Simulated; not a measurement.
# Magnetic order in a calculation of KMnSb

KMnSb (space group P4/nmm, No. 129). Collinear spins, PBEsol. Red arrows stand for moments up, blue ones for moments down; the arrows' direction in space is only a way to draw them. Other atoms are drawn small. Thin lines mark a cell that repeats in the calculation.

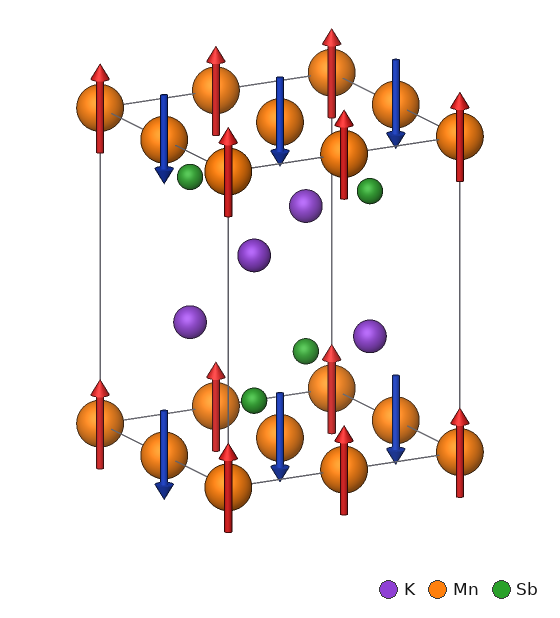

The Mn atoms carry 3.95 μB each, as the program attributes them to the atoms. Counted once each, as many moments point up as down, so the order is antiferromagnetic; the picture shows some atoms more than once. Seen from any one Mn atom, of the 4 Mn at 3.27 Å, 2 are parallel and 2 antiparallel; all four Mn at 4.63 Å are antiparallel; all four Mn at 6.55 Å are parallel. One run doesn't tell whether another order has a lower energy.

Cost of the run (SCF, PBEsol, spin-polarised, KMnSb, 12 atoms, k-mesh 4×8×6, cutoff 420 eV): 25 s of wall time on 4 threads of Intel Xeon Platinum 8488C (Sapphire Rapids), shared host.
